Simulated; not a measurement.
**C₂+ (quartet): trial inputs and their diagnosis**

2 inputs are run for C₂+ (quartet) as typed; the log has to tell whether the result can be used and what must change.

Program: an electronic-structure code, Gaussian basis. Level of theory: the settings change from run to run. These are calculated values, not measurements.

15 further runs of the same task are left out: 1 for a known fault of the program, 5 that didn't finish, 9 set aside as unsound or not needed. Runs told in other sessions of the task aren't counted.

## Step 1: The geometry

The geometry is a PBE0/def2-TZVP stationary point (not a proven minimum) of the parent state, kept for this charge and spin.

2 atoms, charge 1, spin multiplicity 4.

Atoms are counted from 1 here; the program's logs count them from 0.

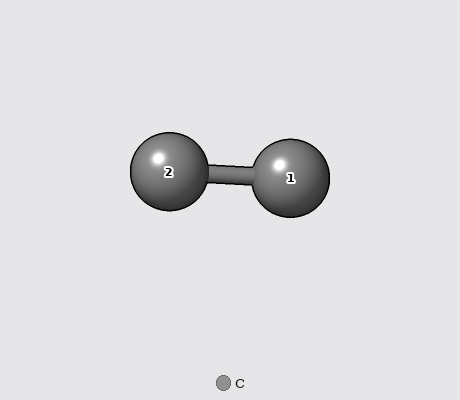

The structure; carbon grey; atoms are numbered from 1 in the order of the file.

Geometry (Å):

| atom | x (Å) | y (Å) | z (Å) |
| --- | --- | --- | --- |
| C1 | 0.00000 | 0.00000 | 0.00000 |
| C2 | 0.00000 | 0.00000 | 1.30144 |

## Step 2: Attempt 1

in.yaml reads:

```yaml
crystal:
  periodic: [false, false, false]
  atoms:
    - {symbol: C, position_ang: [0.000000, 0.000000, 0.000000]}
    - {symbol: C, position_ang: [0.000000, 0.000000, 1.301443]}
basis:
  gaussian: {orbitals: "6-31++G**", fitting: {mean_field: def2-universal-jkfit}}
total_charge: 1
magnetization: {spin_polarized: false, initial_magnetization: 3}
correlation: {method: fic_mrcisd_q, electrons: outside_noble_gas, active_space: {window: {electrons: 5, orbitals: 5}, states: [{multiplicity: 4, weights: [1, 1]}], root: 2}}
scf: {omitted_lower_state_checks: [cluster_reference]}
```

Run with:

```
dft run in.yaml --threads 1 --pin off --events-out ev --progress --plain --max-ram 2393MiB
```

Standard output:

```text
Error: the active space averages no state 2, counted from zero
```

It took 0.03 s on 1 thread of Arm Neoverse N1, shared host.

**Diagnosis.** The run was refused. The root asked for lies beyond the states averaged. To mend it, average more states or name a lower root.

## Step 3: Attempt 2

in.yaml reads:

```yaml
crystal:
  periodic: [false, false, false]
  atoms:
    - {symbol: C, position_ang: [0.000000, 0.000000, 0.000000]}
    - {symbol: C, position_ang: [0.000000, 0.000000, 1.301443]}
basis:
  gaussian: {orbitals: 6-31G}
total_charge: 1
magnetization: {spin_polarized: false, initial_magnetization: 3}
correlation: {method: sc_nevpt2, electrons: valence, active_space: {window: {electrons: 5, orbitals: 5}, states: [{multiplicity: 4, irrep: E1u, weights: [1]}]}}
```

Same command.

Standard output:

```text
Functional definition: HF
  name "HF"
  cite "Fock, Z. Phys. 61, 126 (1930) doi:10.1007/BF01340294"
  parent pbe
  exchange = exact_x
  correlation = 0
404 factors; integrals over basis functions are off by at most 3.6e-8 eV
mean field evaluation 1: about -2041.8475 eV, gradient 5.8e0 eV
mean field evaluation 2: about -2041.8588 eV, gradient 5.8e0 eV
mean field evaluation 4: about -2042.0936 eV, gradient 3.7e-1 eV
mean field evaluation 8: about -2042.0951 eV, gradient 4.3e-3 eV
mean field evaluation 16: about -2042.0951 eV, gradient 2.4e-5 eV
mean field evaluation 32: about -2042.1213 eV, gradient 6.5e-3 eV
mean field evaluation 64: about -2041.9457 eV, gradient 1.2e-1 eV
mean field -2042.78968970 eV, -75.0711364440 hartree, gradient 1.2e-6 eV, S^2 3.750000; 11 other end points of the search recorded, 0 dependent functions left out
mean field evaluation 96: about -2042.0951 eV, gradient 4.8e-6 eV
reference -2042.09511513 eV, -75.0456112993 hartree; 7, 4 occupied and 11, 14 virtual orbitals, 404 factors
Error: the irrep E1u is not accepted for these orbitals, which take Ag, B3u, B2u, B1g, B1u, B2g, B3g, Au, or 1 to 8
```

Wall time 0.33 s (1 thread of Arm Neoverse N1, shared host).

**Diagnosis.** The run stopped with an error. The symmetry label isn't among those of the (sub)group in which the program labels its orbitals. Fix: name an irrep that the log lists.

## Step 4: Summary

| attempt | level | ended | cause | time |
| --- | --- | --- | --- | --- |
| 1 | MRCISD+Q(5,5)/6-31++G** | refused | the root asked for lies beyond the states averaged | 0.03 s |
| 2 | NEVPT2(5,5)/6-31G | stopped by an error | the symmetry label isn't among those of the (sub)group in which the program labels its orbitals | 0.33 s |

1 refused, 1 stopped by an error.
